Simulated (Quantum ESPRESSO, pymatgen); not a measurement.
# Ba2MnMoO6: relaxed cells against the measured structure

A determination of Ba2MnMoO6 (Zeitschrift fuer Naturforschung, Teil B. Anorganische Chemie, Organische Chemie 58 571 2003; from the Crystallography Open Database) has the symmetry Fm-3m by its coordinates and, in the standard setting, a = 8.1817 Å; the temperature isn't stated. Of 1 other database entry left by a screen for date, conditions and known doubts (one for each paper, copies merged, outliers from papers on other subjects dropped), 1 agrees within 0.3 % on the edges; its volume differs by -0.5 %. The runs start from another database entry of the same phase, one of these (a = 8.1680 Å). The calculations give a static lattice, without the thermal and zero-point expansion that the measured cell holds, so a cell somewhat smaller than measured can be the better one. The base settings aren't converged: a denser mesh moves the PBEsol volume by +0.3 %. How near does each level of theory come, and at what cost?

Main program and level: Quantum ESPRESSO 7.5; plane-wave DFT, scalar-relativistic, without spin-orbit coupling; levels PBEsol, LDA, vdW-DF-cx, PBEsol+U, rev-vdW-DF2 and PBEsol-D3(BJ), program as each step says.

### Step 1. Starting point

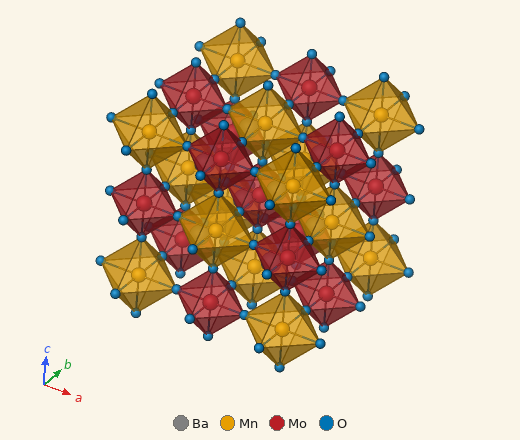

The cell as given, from a free direction (barium grey, manganese orange, molybdenum red, oxygen blue). This picture shows the conventional cell, with its axes. Some periodic images of atoms are drawn too.

### Step 2. PBEsol, the base run (Quantum ESPRESSO, GBRV 1.5 ultrasoft)

The work starts with PBEsol at the base settings of this series. The cutoff is 544 eV.

pw.in

```
&control
  calculation = 'vc-relax'
  pseudo_dir = './'
  outdir = './tmp'
  disk_io = 'none'
  tstress = .true.
  tprnfor = .true.
  forc_conv_thr = 3.89e-04
  etot_conv_thr = 1.0e-4
  nstep = 60
/
&system
  ibrav = 0
  nat = 10
  ntyp = 4
  ecutwfc = 40
  ecutrho = 240
  occupations = 'smearing'
  smearing = 'fd'
  degauss = 0.00367
  nspin = 2
  starting_magnetization(2) = 0.60
  starting_magnetization(3) = 0.40
/
&electrons
  conv_thr = 5.0e-08
  mixing_beta = 0.4
  electron_maxstep = 120
/
&ions
/
&cell
  press_conv_thr = 0.15
/
ATOMIC_SPECIES
  Ba 137.327 ba_pbesol_v1.uspp.F.UPF
  Mn 54.938 mn_pbesol_v1.5.uspp.F.UPF
  Mo 95.950 mo_pbesol_v1.uspp.F.UPF
  O 15.999 o_pbesol_v1.2.uspp.F.UPF
CELL_PARAMETERS angstrom
  0.00000000 4.08400000 4.08400000
  4.08400000 0.00000000 4.08400000
  4.08400000 4.08400000 0.00000000
ATOMIC_POSITIONS crystal
  Ba 0.25000000 0.25000000 0.25000000
  Ba 0.75000000 0.75000000 0.75000000
  Mn 0.00000000 0.00000000 0.00000000
  Mo 0.50000000 0.50000000 0.50000000
  O 0.73570000 0.26430000 0.26430000
  O 0.26430000 0.73570000 0.26430000
  O 0.26430000 0.73570000 0.73570000
  O 0.73570000 0.26430000 0.73570000
  O 0.26430000 0.26430000 0.73570000
  O 0.73570000 0.73570000 0.26430000
K_POINTS automatic
  6 6 6 0 0 0
```

Command:

```console
$ OMP_NUM_THREADS=1 mpirun -n 4 pw.x -nk 4 -in pw.in > pw.x.log
```

The log of the run:

```text
Program PWSCF v.7.5 starts

     This program is part of the open-source Quantum ESPRESSO suite
     for quantum simulation of materials; please cite
         "P. Giannozzi et al., J. Phys.:Condens. Matter 21 395502 (2009);
         "P. Giannozzi et al., J. Phys.:Condens. Matter 29 465901 (2017);
         "P. Giannozzi et al., J. Chem. Phys. 152 154105 (2020);
          URL
     in publications or presentations arising from this work. More details at

     Parallel version (MPI & OpenMP), running on       4 processor cores
     Number of MPI processes:                 4
     Threads/MPI process:                     1

     MPI processes distributed on     1 nodes
     19424 MiB available memory on the printing compute node when the environment starts

     Current dimensions of program PWSCF are:
     Max number of different atomic species (ntypx) = 10
     Max number of k-points (npk) =  40000
     Max angular momentum in pseudopotentials (lmaxx) =  4
     Message from routine setup:
     using ibrav=0 with symmetry is DISCOURAGED, use correct ibrav instead

     K-points division:     npool     =       4
     Subspace diagonalization in iterative solution of the eigenvalue problem:
     a serial algorithm will be used

     G-vector sticks info
     --------------------
     sticks:   dense  smooth     PW     G-vecs:    dense   smooth      PW
     Sum        1969    1303    379                57655    31283    4957

     Using Slab Decomposition

     bravais-lattice index     =            0
     lattice parameter (alat)  =      10.9144  a.u.
     unit-cell volume          =     919.3562 (a.u.)^3
     number of atoms/cell      =           10
     number of atomic types    =            4
     number of electrons       =        85.00
     number of Kohn-Sham states=           52
     kinetic-energy cutoff     =      40.0000  Ry
     charge density cutoff     =     240.0000  Ry
     scf convergence threshold =      5.0E-08
     mixing beta               =       0.4000
     number of iterations used =            8  plain     mixing
     energy convergence thresh.=      1.0E-04
     force convergence thresh. =      3.9E-04
     press convergence thresh. =      1.5E-01
     Exchange-correlation= SLA  PW   PSX  PSC
                           (   1   4  10   8   0   0   0)
     nstep                     =           60

     celldm(1)=  10.914393  celldm(2)=   0.000000  celldm(3)=   0.000000
     celldm(4)=   0.000000  celldm(5)=   0.000000  celldm(6)=   0.000000

     crystal axes: (cart. coord. in units of alat)
               a(1) = (   0.000000   0.707107   0.707107 )
               a(2) = (   0.707107   0.000000   0.707107 )
               a(3) = (   0.707107   0.707107   0.000000 )

     reciprocal axes: (cart. coord. in units 2 pi/alat)
               b(1) = ( -0.707107  0.707107  0.707107 )
               b(2) = (  0.707107 -0.707107  0.707107 )
               b(3) = (  0.707107  0.707107 -0.707107 )

     PseudoPot. # 1 for Ba read from file:
     ./ba_pbesol_v1.uspp.F.UPF
     Pseudo is Ultrasoft + core correction, Zval = 10.0
     Generated by new atomic code, or converted to UPF format
     Using radial grid of  907 points,  7 beta functions with:
                l(1) =   0
                l(2) =   0
                l(3) =   1
                l(4) =   1
                l(5) =   2
                l(6) =   2
                l(7) =   3
     Q(r) pseudized with  6 coefficients,  rinner =    1.700   1.700   1.700
                                                       1.700   1.700   1.700
                                                       1.700

     PseudoPot. # 2 for Mn read from file:
     ./mn_pbesol_v1.5.uspp.F.UPF
     Pseudo is Ultrasoft + core correction, Zval = 15.0
     Generated by new atomic code, or converted to UPF format
     Using radial grid of  859 points,  6 beta functions with:
                l(1) =   0
                l(2) =   0
                l(3) =   1
[...]
Q(r) pseudized with  8 coefficients,  rinner =    0.950   0.950   0.950
                                                       0.950   0.950

     PseudoPot. # 3 for Mo read from file:
     ./mo_pbesol_v1.uspp.F.UPF
     Pseudo is Ultrasoft + core correction, Zval = 14.0
     Generated by new atomic code, or converted to UPF format
     Using radial grid of  889 points,  6 beta functions with:
[...]
Q(r) pseudized with  6 coefficients,  rinner =    1.000   1.000   1.000
                                                       1.000   1.000

     PseudoPot. # 4 for O  read from file:
     ./o_pbesol_v1.2.uspp.F.UPF
     Pseudo is Ultrasoft + core correction, Zval =  6.0
     Generated by new atomic code, or converted to UPF format
     Using radial grid of  737 points,  5 beta functions with:
[...]
Q(r) pseudized with  8 coefficients,  rinner =    0.900   0.900   0.900
                                                       0.900   0.900

     atomic species   valence    mass     pseudopotential
     Ba               10.00   137.32700     Ba( 1.00)
     Mn               15.00    54.93800     Mn( 1.00)
     Mo               14.00    95.95000     Mo( 1.00)
[...]
site n.     atom                  positions (alat units)
         1        Ba     tau(   1) = (   0.3467419   0.3467419   0.3467419  )
         2        Ba     tau(   2) = (   1.0402257   1.0402257   1.0402257  )
         3        Mn     tau(   3) = (   0.0000000  -0.0000000   0.0000000  )
         4        Mo     tau(   4) = (   0.6934838   0.6934838   0.6934838  )
         5        O      tau(   5) = (   0.3550750   0.6934838   0.6934838  )
         6        O      tau(   6) = (   0.6934838   0.3550750   0.6934838  )
         7        O      tau(   7) = (   1.0318927   0.6934838   0.6934838  )
         8        O      tau(   8) = (   0.6934838   1.0318927   0.6934838  )
         9        O      tau(   9) = (   0.6934838   0.6934838   0.3550750  )
        10        O      tau(  10) = (   0.6934838   0.6934838   1.0318927  )

     number of k points=    16  Fermi-Dirac smearing, width (Ry)=  0.0037
     [... k-point list left out ...]

     Dense  grid:    54313 G-vectors     FFT dimensions: (  54,  54,  54)

     Smooth grid:    29627 G-vectors     FFT dimensions: (  45,  45,  45)

     Estimated max dynamical RAM per process >     196.28 MB

     Estimated total dynamical RAM >     705.58 MB

     Check: negative core charge=   -0.000009
     Generating pointlists ...

     Initial potential from superposition of free atoms

     starting charge      84.4713, renormalised to      85.0000

[...]
Starting wfcs are   76 randomized atomic wfcs

[...]
per-process dynamical memory:   112.4 Mb

     Self-consistent Calculation

[...]
total energy              =    -685.03881098 Ry
[...]
iteration # 11     ecut=    40.00 Ry     beta= 0.40
     Davidson diagonalization with overlap
     ethr =  1.27E-08,  avg # of iterations =  2.2

[...]
total cpu time spent up to now is      370.4 secs

     total energy              =    -685.03881214 Ry
     estimated scf accuracy    <       0.00000197 Ry

     total magnetization       =     3.51 Bohr mag/cell
     absolute magnetization    =     4.22 Bohr mag/cell

     iteration # 12     ecut=    40.00 Ry     beta= 0.40
     Davidson diagonalization with overlap
     ethr =  2.32E-09,  avg # of iterations =  3.0

[...]
total cpu time spent up to now is      373.9 secs

     total energy              =    -685.03881252 Ry
     estimated scf accuracy    <       0.00000008 Ry

     total magnetization       =     3.51 Bohr mag/cell
     absolute magnetization    =     4.22 Bohr mag/cell

     iteration # 13     ecut=    40.00 Ry     beta= 0.40
     Davidson diagonalization with overlap
     ethr =  9.91E-11,  avg # of iterations =  4.4

     negative rho (up, down):  8.729E-02 8.733E-02

     total cpu time spent up to now is      378.0 secs

     total energy              =    -685.03881257 Ry
     estimated scf accuracy    <       0.00000002 Ry

     total magnetization       =     3.51 Bohr mag/cell
     absolute magnetization    =     4.22 Bohr mag/cell

     iteration # 14     ecut=    40.00 Ry     beta= 0.40
     Davidson diagonalization with overlap
     ethr =  2.01E-11,  avg # of iterations =  2.4

     negative rho (up, down):  8.729E-02 8.733E-02

     total cpu time spent up to now is      381.5 secs

     total energy              =    -685.03881258 Ry
     estimated scf accuracy    <          1.1E-09 Ry

     total magnetization       =     3.51 Bohr mag/cell
     absolute magnetization    =     4.22 Bohr mag/cell

     iteration # 15     ecut=    40.00 Ry     beta= 0.40
     Davidson diagonalization with overlap
     ethr =  1.27E-12,  avg # of iterations =  3.3

     negative rho (up, down):  8.729E-02 8.733E-02

     Magnetic moment per site  (integrated on atomic sphere of radius R)
[...]
atom   6 (R=0.137)  charge=  5.2971  magn=  0.0252
     atom   7 (R=0.137)  charge=  5.2971  magn=  0.0252
     atom   8 (R=0.137)  charge=  5.2971  magn=  0.0252
     atom   9 (R=0.137)  charge=  5.2971  magn=  0.0252
     atom  10 (R=0.137)  charge=  5.2971  magn=  0.0252

     total cpu time spent up to now is      385.4 secs

     End of self-consistent calculation
     [... eigenvalues left out ...]
     the Fermi energy is    13.0945 ev

!    total energy              =    -685.03881258 Ry
     estimated scf accuracy    <          8.4E-11 Ry
     smearing contrib. (-TS)   =      -0.00188440 Ry
     internal energy E=F+TS    =    -685.03692817 Ry

     The total energy is F=E-TS. E is the sum of the following terms:
     one-electron contribution =    -231.38952129 Ry
     hartree contribution      =     167.61011570 Ry
     xc contribution           =    -144.39107282 Ry
     ewald contribution        =    -476.86644977 Ry

     total magnetization       =     3.51 Bohr mag/cell
     absolute magnetization    =     4.22 Bohr mag/cell

     convergence has been achieved in  15 iterations

     negative rho (up, down):  8.729E-02 8.733E-02

     Forces acting on atoms (cartesian axes, Ry/au):

[...]
atom    6 type  4   force =    -0.00000000   -0.00003418    0.00000000
     atom    7 type  4   force =     0.00003418   -0.00000000    0.00000000
     atom    8 type  4   force =    -0.00000000    0.00003418    0.00000000
     atom    9 type  4   force =     0.00000000   -0.00000000   -0.00003418
     atom   10 type  4   force =     0.00000000   -0.00000000    0.00003418

     Total force =     0.000084     Total SCF correction =     0.000012
     SCF correction compared to forces is large: reduce conv_thr to get better values

     Computing stress (Cartesian axis) and pressure

     negative rho (up, down):  8.729E-02 8.733E-02
          total   stress  (Ry/bohr**3)                   (kbar)     P=       -0.08
  -0.00000055   0.00000000   0.00000000           -0.08        0.00        0.00
   0.00000000  -0.00000055   0.00000000            0.00       -0.08        0.00
   0.00000000   0.00000000  -0.00000055            0.00        0.00       -0.08

     Message from routine punch:
     Nothing written, as per user request (disk_io='none')

     [... timings left out ...]
=------------------------------------------------------------------------------=
   JOB DONE.
=------------------------------------------------------------------------------=
```

Elapsed: 6.5 min, on 4 MPI ranks of Arm Neoverse V2, shared host; peak memory 0.97 GiB.

Step by step:

```tsv
step	energy less that of the first step (eV)	largest force (eV/Å)	volume (Å³)
1	0.0000	0.4260	136.23
2	-0.0338	0.3609	134.93
3	-0.0745	0.2596	133.02
4	-0.1117	0.1533	130.44
5	-0.1228	0.0488	127.73
6	-0.1245	0.0222	128.77
7	-0.1247	0.0005	128.51
8	-0.1199	0.0009	128.51
```

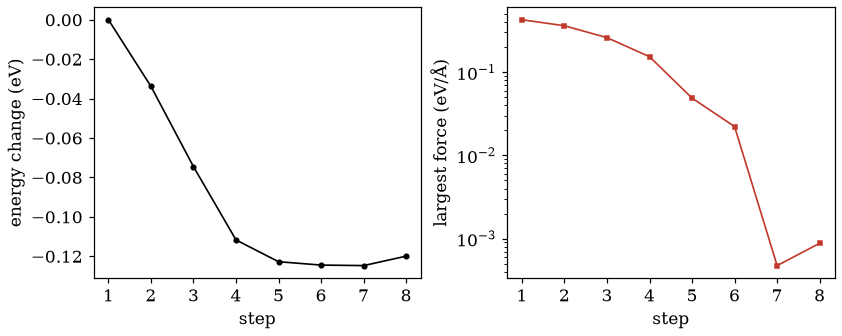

Energy and largest force along the relaxation.

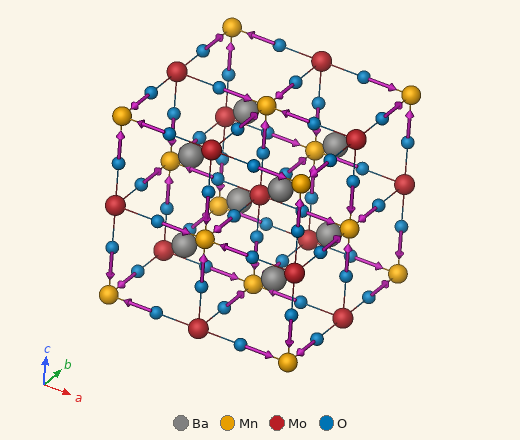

Displacements in the relaxation, exaggerated, measured against the changing cell; the longest in the cell stands for 0.07 Å. Some periodic images of atoms are drawn too.

```tsv
conventional cell, symmetrised	before	after	change
a (Å)	8.168	8.011	-1.9 %
b (Å)	8.168	8.011	-1.9 %
c (Å)	8.168	8.011	-1.9 %
volume (Å³/atom)	13.62	12.85	-5.7 %
```

The atoms that moved most (Å, as changes of fractional coordinates times the final cell):

```tsv
atom	dx	dy	dz	length
O7	0.066	0.000	0.000	0.066
O8	0.000	0.066	0.000	0.066
O10	0.000	0.000	0.066	0.066
O5	-0.066	0.000	0.000	0.066
O9	0.000	0.000	-0.066	0.066
O6	0.000	-0.066	0.000	0.066
```

The relaxed structure:

```cif
data_structure
_symmetry_space_group_name_H-M 'P 1'
_symmetry_Int_Tables_number 1
_cell_length_a 5.6644
_cell_length_b 5.6644
_cell_length_c 5.6644
_cell_angle_alpha 60.000
_cell_angle_beta 60.000
_cell_angle_gamma 60.000
_cell_volume 128.51
loop_
_atom_site_label
_atom_site_type_symbol
_atom_site_fract_x
_atom_site_fract_y
_atom_site_fract_z
_atom_site_occupancy
Ba1 Ba 0.25000 0.25000 0.25000 1
Ba2 Ba 0.75000 0.75000 0.75000 1
Mn3 Mn 0.00000 0.00000 0.00000 1
Mo4 Mo 0.50000 0.50000 0.50000 1
O5 O 0.74399 0.25601 0.25601 1
O6 O 0.25601 0.74399 0.25601 1
O7 O 0.25601 0.74399 0.74399 1
O8 O 0.74399 0.25601 0.74399 1
O9 O 0.25601 0.25601 0.74399 1
O10 O 0.74399 0.74399 0.25601 1
```

Quantum ESPRESSO ends a cell relaxation with one calculation on a basis chosen anew, whose energy isn't comparable with those of the walk. The program keeps the symmetry of the start, so no distortion to lower symmetry was tested.

Conventional cell: a = 8.0106 Å (-2.09 %); volume 12.851 Å³ an atom; total moment 3.51 μB a primitive cell.

PBEsol: volume error -6.1 %. Part of it may come from the ferromagnetic order that the start imposes.

### Step 3. LDA

LDA binds too strongly as a rule, so it should give a small cell.

pw.in: that of step 2 with these lines changed.

```diff
@@ -35,6 +35,6 @@
 ATOMIC_SPECIES
-  Ba 137.327 ba_pbesol_v1.uspp.F.UPF
-  Mn 54.938 mn_pbesol_v1.5.uspp.F.UPF
-  Mo 95.950 mo_pbesol_v1.uspp.F.UPF
-  O 15.999 o_pbesol_v1.2.uspp.F.UPF
+  Ba 137.327 ba_lda_v1.uspp.F.UPF
+  Mn 54.938 mn_lda_v1.5.uspp.F.UPF
+  Mo 95.950 mo_lda_v1.uspp.F.UPF
+  O 15.999 o_lda_v1.2.uspp.F.UPF
 CELL_PARAMETERS angstrom
```

The log of the run:

```text
[banner, memory and clock lines left out]
Program PWSCF v.7.5 starts

          URL

     Message from routine setup:
     using ibrav=0 with symmetry is DISCOURAGED, use correct ibrav instead

     G-vector sticks info

     bravais-lattice index     =            0
     lattice parameter (alat)  =      10.9144  a.u.
     unit-cell volume          =     919.3562 (a.u.)^3
     number of atoms/cell      =           10
[...]
Computing stress (Cartesian axis) and pressure

     negative rho (up, down):  8.821E-02 8.776E-02
          total   stress  (Ry/bohr**3)                   (kbar)     P=        0.66
[...]
-0.00000000   0.00000452   0.00000000           -0.00        0.66        0.00
  -0.00000000  -0.00000000   0.00000452           -0.00       -0.00        0.66

     Message from routine punch:
     Nothing written, as per user request (disk_io='none')

     [... timings left out ...]
[key lines of the parts left out:]
!    total energy              =    -686.04899742 Ry
total magnetization       =     1.42 Bohr mag/cell
the Fermi energy is    14.2289 ev
convergence has been achieved in  19 iterations
```

Elapsed: 8.4 min, on 4 MPI ranks; peak memory 0.95 GiB.

Conventional cell: a = 7.8215 Å (-4.40 %); volume 11.962 Å³ an atom; total moment 1.42 μB a primitive cell.

LDA: volume error -12.6 %, against -6.1 % for PBEsol; the edges move by 2.36 % at most. The moment changes too, from 3.51 to 1.42 μB, and moment and volume are coupled.

### Step 4. vdW-DF-cx

vdW-DF-cx is a nonlocal functional that holds dispersion in the density itself; it runs on the PBE potentials.

pw.in: that of step 3 with these lines changed.

```diff
@@ -20,2 +20,3 @@
   degauss = 0.00367
+  input_dft = 'vdw-df-cx'
   nspin = 2
@@ -35,6 +36,6 @@
 ATOMIC_SPECIES
-  Ba 137.327 ba_lda_v1.uspp.F.UPF
-  Mn 54.938 mn_lda_v1.5.uspp.F.UPF
-  Mo 95.950 mo_lda_v1.uspp.F.UPF
-  O 15.999 o_lda_v1.2.uspp.F.UPF
+  Ba 137.327 ba_pbe_v1.uspp.F.UPF
+  Mn 54.938 mn_pbe_v1.5.uspp.F.UPF
+  Mo 95.950 mo_pbe_v1.uspp.F.UPF
+  O 15.999 o_pbe_v1.2.uspp.F.UPF
 CELL_PARAMETERS angstrom
```

The log of the run:

```text
[banner, memory and clock lines left out]
Program PWSCF v.7.5 starts

          URL

     IMPORTANT: XC functional enforced from input :
     Exchange-correlation= VDW-DF-CX
                           (   1   4  27   0   1   0   0)
     Any further DFT definition will be discarded
     Please, verify this is what you really want

     Message from routine setup:
[...]
Message from routine punch:
     Nothing written, as per user request (disk_io='none')

     [... timings left out ...]
Note: The following floating-point exceptions are signalling: IEEE_UNDERFLOW_FLAG
Note: The following floating-point exceptions are signalling: IEEE_UNDERFLOW_FLAG
Note: The following floating-point exceptions are signalling: IEEE_UNDERFLOW_FLAG
Note: The following floating-point exceptions are signalling: IEEE_UNDERFLOW_FLAG
[key lines of the parts left out:]
!    total energy              =    -685.44004876 Ry
total magnetization       =     3.63 Bohr mag/cell
the Fermi energy is    12.9072 ev
convergence has been achieved in  15 iterations
```

Elapsed: 7.2 min, on 4 MPI ranks; peak memory 1.1 GiB; 29 min of CPU time.

Conventional cell: a = 8.0424 Å (-1.70 %); volume 13.005 Å³ an atom; total moment 3.63 μB a primitive cell.

vdW-DF-cx: volume error -5.0 %, against -6.1 % for PBEsol; the edges move by 0.40 % at most.

[end of part 1 of 2]

[Logs are printed without paths, hosts, clocks, repeated set-up lines and the standing remarks that a program may print on its own settings, such as how far it seeks lower states.]

[Hosts, paths, dates, database ids (printed as entryN), source tags and the programs' standing remarks are cut or masked in the printed files.]

[Quantum ESPRESSO's closing line is left out.]
